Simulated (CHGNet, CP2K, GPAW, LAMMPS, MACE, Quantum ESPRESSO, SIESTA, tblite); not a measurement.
**Running glassy 45P2O5-55ZnO (mol %) (85 atoms) with CP2K**

Aim: run glassy 45P2O5-55ZnO (mol %) (85 atoms) in CP2K and see how near its forces come to a plane-wave reference.

Calculated with CP2K 2026.2; the method is named at each step.

### 1. The structure

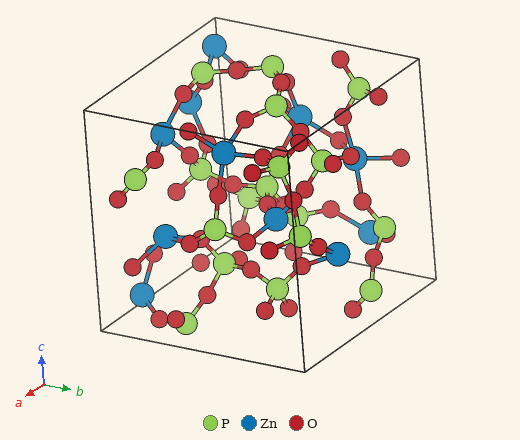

The cell as given, slightly off an axis (phosphorus green, zinc blue, oxygen red). Bonds to atoms that aren't drawn are left out. Some periodic images of atoms are drawn too.

The cell holds 85 atoms: 18 P, 11 Zn and 56 O. Its edges and angles: a = 10.498 Å, b = 10.498 Å, c = 10.498 Å, α = 90.0°, β = 90.0°, γ = 90.0°. 85 atoms (18 P, 11 Zn, 56 O) placed at random at 3.06 g/cm³, melted at 4000 K for 10 ps at fixed volume with the Morse and Coulomb pair potential with partial charges (Pedone, Malavasi, Menziani, Cormack and Segre, J. Phys. Chem. B 110, 11780 (2006)). Quenched from 4000 K to 300 K at 500 K/ps and fixed volume, held 10 ps at zero pressure, then minimised at fixed cell.

The yardstick, on the same geometry:

* method: Kohn-Sham DFT, PBE, SSSP efficiency 1.3.0 pseudopotentials, plane waves (Quantum ESPRESSO 7.5); sssp-pbe-1.3.0-efficiency, cutoffs 60/480 Ry, Γ point
* r.m.s. force component: 1.139 eV/Å
* longest force: 4.854 eV/Å
* pressure: 2.275 GPa
* gap (highest filled to lowest empty level): 1.682 eV
* time: 4.1 min on 4 MPI ranks of Arm Neoverse V1, shared host
* CPU time: 16 min

### 2. PBE, DZVP-MOLOPT-SR, 800/50 Ry, diagonalisation

Method: Kohn-Sham DFT, PBE, GTH-PBE pseudopotentials, Gaussian and plane waves, DZVP-MOLOPT-SR-GTH, diagonalisation.

The input, input.inp:

```
&GLOBAL
  PROJECT cell
  RUN_TYPE ENERGY_FORCE
  PRINT_LEVEL LOW
&END GLOBAL
&FORCE_EVAL
  METHOD QS
  STRESS_TENSOR ANALYTICAL
  &DFT
    BASIS_SET_FILE_NAME BASIS_MOLOPT
    POTENTIAL_FILE_NAME GTH_POTENTIALS
    &MGRID
      CUTOFF 800
      REL_CUTOFF 50
      NGRIDS 5
    &END MGRID
    &QS
      EPS_DEFAULT 1.0E-12
    &END QS
    &SCF
      SCF_GUESS ATOMIC
      EPS_SCF 5.0E-06
      MAX_SCF 200
      ADDED_MOS 14
      &DIAGONALIZATION
        ALGORITHM STANDARD
      &END DIAGONALIZATION
      &SMEAR ON
        METHOD FERMI_DIRAC
        ELECTRONIC_TEMPERATURE [K] 580
      &END SMEAR
      &MIXING
        METHOD BROYDEN_MIXING
        ALPHA 0.3
        NBROYDEN 12
      &END MIXING
      &PRINT
        &RESTART OFF
        &END RESTART
      &END PRINT
    &END SCF
    &XC
      &XC_FUNCTIONAL PBE
      &END XC_FUNCTIONAL
    &END XC
    &PRINT
      &MULLIKEN ON
      &END MULLIKEN
      &HIRSHFELD ON
        SHAPE_FUNCTION DENSITY
      &END HIRSHFELD
      &MO ON
        EIGENVALUES T
        OCCUPATION_NUMBERS T
        MO_INDEX_RANGE 268 291
        &EACH
          QS_SCF 0
        &END EACH
        ADD_LAST NUMERIC
      &END MO
    &END PRINT
  &END DFT
  &SUBSYS
    &CELL
      A 10.49771 0.00000 0.00000
      B 0.00000 10.49771 0.00000
      C 0.00000 0.00000 10.49771
    &END CELL
    &COORD
      SCALED
      P 0.28642 0.46483 0.98490
      P 0.95120 0.19614 0.70237
      P 0.68404 0.67757 0.18483
      P 0.52112 0.63028 0.93716
      P 0.83338 0.83531 0.82891
      P 0.09152 0.16255 0.25369
      P 0.51214 0.83354 0.72202
      P 0.64079 0.39321 0.22864
      P 0.42833 0.16434 0.52396
      P 0.44830 0.98063 0.13598
      P 0.12011 0.77164 0.87329
      P 0.36886 0.44712 0.47094
      P 0.16716 0.44558 0.25486
      P 0.88971 0.95418 0.56139
      P 0.40769 0.19762 0.95751
      P 0.85926 0.33070 0.03727
      P 0.89070 0.53240 0.51301
      P 0.21819 0.91315 0.31113
      Zn 0.01605 0.70226 0.16508
      Zn 0.13786 0.73758 0.55698
      Zn 0.62483 0.65675 0.47193
      Zn 0.75616 0.51330 0.79999
      Zn 0.13311 0.47638 0.69526
      Zn 0.13482 0.07779 0.94158
      Zn 0.64030 0.13600 0.76597
      Zn 0.83540 0.24484 0.40551
      Zn 0.26117 0.01966 0.72994
      Zn 0.74196 0.04078 0.06344
      Zn 0.62261 0.95003 0.36742
      O 0.84374 0.18813 0.02379
      O 0.66415 0.53994 0.23865
      O 0.97727 0.36264 0.11203
      O 0.81999 0.70132 0.14769
      O 0.34558 0.93646 0.23317
      O 0.52398 0.18183 0.62959
      O 0.14403 0.29948 0.28131
      O 0.58491 0.00638 0.17814
      O 0.40140 0.30164 0.46931
      O 0.56827 0.77229 0.60389
      O 0.81349 0.63406 0.44294
      O 0.50677 0.37437 0.18712
      O 0.02148 0.31502 0.66649
      O 0.12181 0.13050 0.11669
      O 0.58871 0.51658 0.88215
      O 0.73943 0.36371 0.12189
      O 0.62703 0.76829 0.28100
      O 0.44930 0.88381 0.03234
      O 0.35765 0.33432 0.97388
      O 0.80406 0.50189 0.62530
      O 0.23051 0.45882 0.12100
      O 0.30101 0.12067 0.57622
      O 0.54389 0.18832 0.91766
      O 0.85413 0.41225 0.92013
      O 0.76375 0.71101 0.82037
      O 0.27628 0.46856 0.35592
      O 0.93863 0.09356 0.58873
[... 25 atom lines left out ...]
      O 0.67704 0.31071 0.33926
      O 0.38854 0.57268 0.97599
      O 0.97469 0.79859 0.85414
      O 0.95663 0.15232 0.29983
    &END COORD
    &KIND P
      BASIS_SET DZVP-MOLOPT-SR-GTH-q5
      POTENTIAL GTH-PBE-q5
    &END KIND
    &KIND Zn
      BASIS_SET DZVP-MOLOPT-SR-GTH-q12
      POTENTIAL GTH-PBE-q12
    &END KIND
    &KIND O
      BASIS_SET DZVP-MOLOPT-SR-GTH-q6
      POTENTIAL GTH-PBE-q6
    &END KIND
  &END SUBSYS
  &PRINT
    &FORCES ON
    &END FORCES
    &STRESS_TENSOR ON
    &END STRESS_TENSOR
  &END PRINT
&END FORCE_EVAL
```

On the command line:

```bash
OMP_NUM_THREADS=1 mpirun -np 4 cp2k.psmp -i input.inp > output.txt
```

Numbers of over 12 decimals in the logs are rounded to 6 here.

Output:

```text
CP2K| version string:                                       CP2K version 2026.2
 CP2K| Input file name                                                 input.inp
 GLOBAL| Basis set file name                                        BASIS_MOLOPT
 GLOBAL| Potential file name                                      GTH_POTENTIALS
 GLOBAL| Run type                                                   ENERGY_FORCE
 GLOBAL| Total number of message passing processes                             4
 GLOBAL| Number of threads for this process                                    1
 TOTAL NUMBERS AND MAXIMUM NUMBERS
  Total number of            - Atomic kinds:                                   3
                             - Atoms:                                         85
                             - Shell sets:                                    85
                             - Shells:                                       447
                             - Primitive Cartesian functions:                418
                             - Cartesian basis functions:                   1366
                             - Spherical basis functions:                   1237
  Maximum angular momentum of- Orbital basis functions:                        3
                             - Local part of the GTH pseudopotential:          2
                             - Non-local part of the GTH pseudopotential:      4
 SCF PARAMETERS         Density guess:                                    ATOMIC
                        max_scf:                                             200
                        eps_scf:                                        5.00E-06
                        added MOs                                        14    0
                        Mixing method:                            BROYDEN_MIXING
                                                charge density mixing in g-space
                        Smear method:                                FERMI_DIRAC
                        Electronic temperature [K]:                        580.0
                        Electronic temperature [a.u.]:                  1.84E-03
                        Accuracy threshold:                             1.00E-10
 Extrapolation method: initial_guess
 Number of electrons:                                                        558
 Number of occupied orbitals:                                                279
 Number of molecular orbitals:                                               293
 Number of orbital functions:                                               1237
 Number of independent orbital functions:                                   1237
 SCF WAVEFUNCTION OPTIMIZATION
  Step     Update method      Convergence         Total energy    Change
     1 NoMix/Diag. 0.30E+00    1.87648296     -1688.9230434285 -1.69E+03
     2 Broy./Diag. 0.30E+00    0.26775242     -1605.5409841515  8.34E+01
     3 Broy./Diag. 0.30E+00    0.11633318     -1669.9161832456 -6.44E+01
     4 Broy./Diag. 0.30E+00    0.04012531     -1685.3453270441 -1.54E+01
[...]
14 Broy./Diag. 0.30E+00    0.00000929     -1683.6946287728 -4.72E-04
    15 Broy./Diag. 0.30E+00    0.00000402     -1683.6949159374 -2.87E-04
  *** SCF run converged in    15 steps ***
  Electronic density on regular grids:       -557.9999999998        0.0000000002
  Core density on regular grids:              557.9999999996       -0.0000000004
  Total charge density on r-space grids:       -0.0000000002
  Total charge density g-space grids:          -0.0000000002
  Overlap energy of the core charge distribution:               4.50186e-06
  Self energy of the core charge distribution:              -3496.836312
  Core Hamiltonian energy:                                   1023.374554
  Hartree energy:                                            1120.893781
  Exchange-correlation energy:                               -331.126944
  Electronic entropic energy:                                  -5.24301e-08
  Fermi energy:                                                 0.129633
  Total energy:                                             -1683.694916
  Total energy (extrapolated to T->0):                      -1683.694916
 MO| EIGENVALUES AND OCCUPATION NUMBERS
 MO|
 MO|  Index      Eigenvalue [a.u.]        Eigenvalue [eV]             Occupation
 MO|    268               0.059132               1.609056               2.000000
 MO|    269               0.059570               1.620979               2.000000
 MO|    270               0.062171               1.691748               2.000000
[...]
MO|    290               0.257047               6.994598               0.000000
 MO|    291               0.262670               7.147622               0.000000
 MO| Sum:                                                             558.000000
 MO| E(Fermi):            0.129633 a.u.          3.527481 eV
 !-----------------------------------------------------------------------------!
                     Mulliken Population Analysis
 #  Atom  Element  Kind  Atomic population                           Net charge
       1     P        1          4.188706                              0.811294
       2     P        1          4.265698                              0.734302
       3     P        1          4.189982                              0.810018
[...]
84     O        3          6.283674                             -0.283674
      85     O        3          6.372462                             -0.372462
 # Total charge                            558.000000                 -0.000000
 !-----------------------------------------------------------------------------!
 !-----------------------------------------------------------------------------!
                           Hirshfeld Charges
  #Atom  Element  Kind  Ref Charge     Population                    Net charge
      1       P      1       5.000          4.398                         0.602
      2       P      1       5.000          4.570                         0.430
      3       P      1       5.000          4.484                         0.516
[...]
84       O      3       6.000          6.208                        -0.208
     85       O      3       6.000          6.288                        -0.288
  Total Charge                                                           -0.000
 !-----------------------------------------------------------------------------!
 ENERGY| Total FORCE_EVAL ( QS ) energy [hartree]          -1683.694843
 FORCES| Atomic forces [hartree/bohr]
 FORCES|   Atom     x               y               z               |f|
 FORCES|      1 -2.21027335E-02 -1.58286215E-02 -4.56882786E-02   5.31647900E-02
 FORCES|      2 -5.15488740E-03  1.12789633E-02  4.07519479E-02   4.25970554E-02
 FORCES|      3  3.10532629E-02 -1.45437409E-02  1.23999280E-03   3.43127253E-02
[...]
FORCES|     84 -8.66991798E-03  8.90092052E-04  3.78479503E-03   9.50181114E-03
 FORCES|     85 -6.91434333E-03 -4.07593455E-03  9.22910009E-03   1.22310128E-02
 FORCES| Sum    -1.85532691E-03 -2.59953904E-03 -4.82632622E-04
 FORCES| Total atomic force                                       3.22998072E-03
 STRESS| Analytical stress tensor [bar]
 STRESS|                        x                   y                   z
 STRESS|      x        2.15325149664E+04  -1.21493710259E+04   4.43000403391E+03
 STRESS|      y       -1.21493710259E+04   1.81700026500E+04   9.64936461136E+03
 STRESS|      z        4.43000403391E+03   9.64936461136E+03   3.92736974807E+04
 STRESS| 1/3 Trace                                             2.63254050324E+04
```

Hardware: 4 MPI ranks of Arm Neoverse V1, shared host.

Banners, paths, timers and routine set-up lines are dropped from the logs unmarked, and long logs keep their key lines alone; longer cuts are marked.

Compared with the plane-wave run:

| Property | Result |
| --- | --- |
| r.m.s. force component | 1.199 eV/Å |
| r.m.s. difference of force components | 144.2 meV/Å |
| longest difference of force vectors | 595.7 meV/Å |
| force difference over r.m.s. force | 12.65 % |
| slope of forces against the reference's | 1.046 |
| correlation of force components | 0.9937 |
| gap (highest filled to lowest empty level) | 1.46 eV |
| gap difference | -0.2222 eV |
| pressure | 2.632 GPa |
| pressure difference | 0.3575 GPa |

Length of the force difference by element (eV/Å):

```tsv
element	atoms	mean	most
O	56	0.19	0.32
P	18	0.40	0.60
Zn	11	0.090	0.15
```

Levels nearest the highest filled one (eV from it): -1.19, -1.18, -1.11, -0.96, -0.93, -0.77, -0.68, -0.63, -0.59, -0.30, -0.25, 0.00, 1.46, 2.33, 2.77, 2.78, 3.02, 3.18, 3.41, 3.53, 3.65, 4.06, 4.20, 4.35.

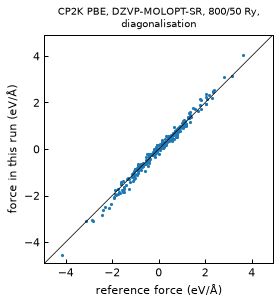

Force components against those of the reference; the line marks equality.

Local excerpt of 12 atoms (numbers count through the whole input) about P10, picked at random; x, y, z are measured from there.

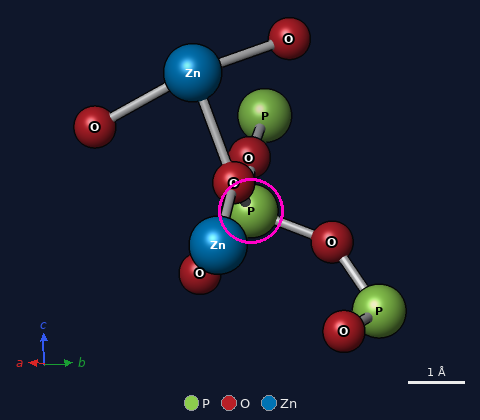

The atoms of the table, within 3.3 Å (arrows a, b, c point along x, y, z); some may hide others; the central atom is ringed.

```tsv
atom	x	y	z	distance (Å)	Hirshfeld charge (e)	Fx	Fy	Fz (eV/Å)
P10	0.00	0.00	0.00	0.00	0.47	0.02	-2.84	-4.55
O47	0.01	-1.02	-1.09	1.49	-0.39	-0.24	0.15	0.37
O37	1.43	0.27	0.44	1.52	-0.26	2.18	0.73	2.13
O34	-1.08	-0.46	1.02	1.56	-0.16	0.60	0.12	1.39
O75	-0.48	1.36	-0.59	1.57	-0.18	-1.75	2.32	1.88
P15	-0.43	2.28	-1.87	2.98	0.54	1.76	-2.48	-1.29
Zn29	1.83	-0.32	2.43	3.06	0.61	-0.52	0.76	0.58
P18	-2.42	-0.71	1.84	3.12	0.51	-2.10	-1.39	-0.95
O81	0.36	0.96	3.05	3.22	-0.34	0.60	-0.80	-1.78
Zn28	3.08	0.63	-0.76	3.24	0.65	-0.09	0.80	-0.86
O46	1.88	-2.23	1.52	3.29	-0.28	-0.72	0.41	1.07
O52	1.00	2.18	-2.29	3.32	-0.28	0.52	0.84	0.02
```

Forces lie 13 % from the reference's.

### 3. PBE, SZV-MOLOPT-SR, 800/50 Ry, OT DIIS

Method: Kohn-Sham DFT, PBE, GTH-PBE pseudopotentials, Gaussian and plane waves, SZV-MOLOPT-SR-GTH, orbital transformation.

The input, input.inp:

```
&GLOBAL
  PROJECT cell
  RUN_TYPE ENERGY_FORCE
  PRINT_LEVEL LOW
&END GLOBAL
&FORCE_EVAL
  METHOD QS
  STRESS_TENSOR ANALYTICAL
  &DFT
    BASIS_SET_FILE_NAME BASIS_MOLOPT
    POTENTIAL_FILE_NAME GTH_POTENTIALS
    &MGRID
      CUTOFF 800
      REL_CUTOFF 50
      NGRIDS 5
    &END MGRID
    &QS
      EPS_DEFAULT 1.0E-12
    &END QS
    &SCF
      SCF_GUESS ATOMIC
      EPS_SCF 1.0E-06
      MAX_SCF 30
      &OT
        MINIMIZER DIIS
        PRECONDITIONER FULL_ALL
        ENERGY_GAP 0.001
      &END OT
      &OUTER_SCF
        EPS_SCF 1.0E-06
        MAX_SCF 8
      &END OUTER_SCF
      &PRINT
        &RESTART OFF
        &END RESTART
      &END PRINT
    &END SCF
    &XC
      &XC_FUNCTIONAL PBE
      &END XC_FUNCTIONAL
    &END XC
    &PRINT
      &MULLIKEN ON
      &END MULLIKEN
      &HIRSHFELD ON
        SHAPE_FUNCTION DENSITY
      &END HIRSHFELD
      &MO_CUBES
        NHOMO 1
        NLUMO 4
        WRITE_CUBE F
      &END MO_CUBES
    &END PRINT
  &END DFT
  &SUBSYS
    &CELL
      A 10.49771 0.00000 0.00000
      B 0.00000 10.49771 0.00000
      C 0.00000 0.00000 10.49771
    &END CELL
    &COORD
      P 3.00675 4.87965 10.33919
      P 9.98542 2.05902 7.37328
      P 7.18085 7.11293 1.94029
      P 5.47057 6.61650 9.83803
      P 8.74858 8.76884 8.70166
      P 0.96075 1.70640 2.66316
      P 5.37630 8.75026 7.57956
      P 6.72683 4.12780 2.40020
      P 4.49648 1.72519 5.50038
      P 4.70612 10.29437 1.42748
      P 1.26088 8.10045 9.16755
      P 3.87219 4.69374 4.94379
      P 1.75480 4.67757 2.67545
      P 9.33992 10.01670 5.89331
      P 4.27981 2.07456 10.05166
      P 9.02026 3.47159 0.39125
      P 9.35031 5.58898 5.38543
      P 2.29050 9.58598 3.26615
      Zn 0.16849 7.37212 1.73296
      Zn 1.44721 7.74290 5.84701
[... 61 atom lines left out ...]
      O 7.10737 3.26174 3.56145
      O 4.07878 6.01183 10.24566
      O 10.23201 8.38337 8.96651
      O 10.04242 1.59901 3.14753
    &END COORD
    &KIND P
      BASIS_SET SZV-MOLOPT-SR-GTH-q5
      POTENTIAL GTH-PBE-q5
    &END KIND
    &KIND Zn
      BASIS_SET SZV-MOLOPT-SR-GTH-q12
      POTENTIAL GTH-PBE-q12
    &END KIND
    &KIND O
      BASIS_SET SZV-MOLOPT-SR-GTH-q6
      POTENTIAL GTH-PBE-q6
    &END KIND
  &END SUBSYS
  &PRINT
    &FORCES ON
    &END FORCES
    &STRESS_TENSOR ON
    &END STRESS_TENSOR
  &END PRINT
&END FORCE_EVAL
```

On the command line:

```bash
OMP_NUM_THREADS=2 cp2k.psmp -i input.inp > output.txt
```

Output:

```text
CP2K| version string:                                       CP2K version 2026.2
 CP2K| Input file name                                                 input.inp
 GLOBAL| Basis set file name                                        BASIS_MOLOPT
 GLOBAL| Potential file name                                      GTH_POTENTIALS
[... lines left out ...]
  Total energy:                                             -1675.094514
[... lines left out ...]
  Step     Update method    Convergence         Total energy    Change
[... lines left out ...]
  *** SCF run converged in     9 steps ***
[... lines left out ...]
  Total energy:                                             -1675.215925
[... lines left out ...]
  outer SCF loop converged in   2 iterations or   39 steps
[... lines left out ...]
 Fermi Energy [eV] :    4.401295
[... lines left out ...]
 OT| Eigensolver reached convergence in 81 iterations
[... lines left out ...]
 ENERGY| Total FORCE_EVAL ( QS ) energy [hartree]          -1675.215925
[... lines left out ...]
 FORCES|      1 -3.65982854E-03  1.02420624E-02 -3.17507665E-03   1.13302824E-02
 FORCES|      2 -7.00543743E-03  1.84861573E-02  1.81728643E-02   2.68526937E-02
 FORCES|      3  1.42097109E-02 -2.53030666E-02 -9.28992534E-03   3.04707036E-02
[...]
FORCES|     84 -3.13452271E-03 -1.37497685E-05  6.31311227E-03   7.04846140E-03
 FORCES|     85 -1.61294524E-01 -1.28742380E-02  6.26106738E-02   1.73498605E-01
 FORCES| Sum    -1.92050471E-03 -2.93340912E-03 -5.62226153E-04
 FORCES| Total atomic force                                       3.55096123E-03
 STRESS| Analytical stress tensor [bar]
 STRESS|                        x                   y                   z
 STRESS|      x        3.83746888987E+05  -9.38457220937E+03   7.65047315183E+03
 STRESS|      y       -9.38457220937E+03   3.65937129275E+05   8.53150775329E+03
 STRESS|      z        7.65047315183E+03   8.53150775329E+03   3.69516705647E+05
 STRESS| 1/3 Trace                                             3.73066907970E+05
```

Compared with the plane-wave run:

| Item | Value |
| --- | --- |
| r.m.s. force component | 3.894 eV/Å |
| r.m.s. difference of force components | 3310 meV/Å |
| longest difference of force vectors | 9006 meV/Å |
| force difference over r.m.s. force | 290.5 % |
| slope of forces against the reference's | 2.12 |
| correlation of force components | 0.6203 |
| gap (highest filled to lowest empty level) | 0.7256 eV |
| gap difference | -0.9564 eV |
| pressure | 37.31 GPa |
| pressure difference | 35.03 GPa |

This is a coarse setting, run to see what it loses.

Against the first run (13 %), the force difference from the reference is 291 % (39 SCF steps against 15).

The difference per atom is largest on O (6.3 eV/Å on average, against 1.8 on P).

(Continued in part 2 of 3.)

[Also dropped from logs without a mark: logging warnings of Python, and SIESTA's first energy breakdown and zero terms.]

[Logs are printed without paths, hosts, clocks, repeated set-up lines and the standing remarks that a program may print on its own settings, such as how far it seeks lower states.]

[Hosts, paths, dates, database ids (printed as entryN), source tags and the programs' standing remarks are cut or masked in the printed files.]
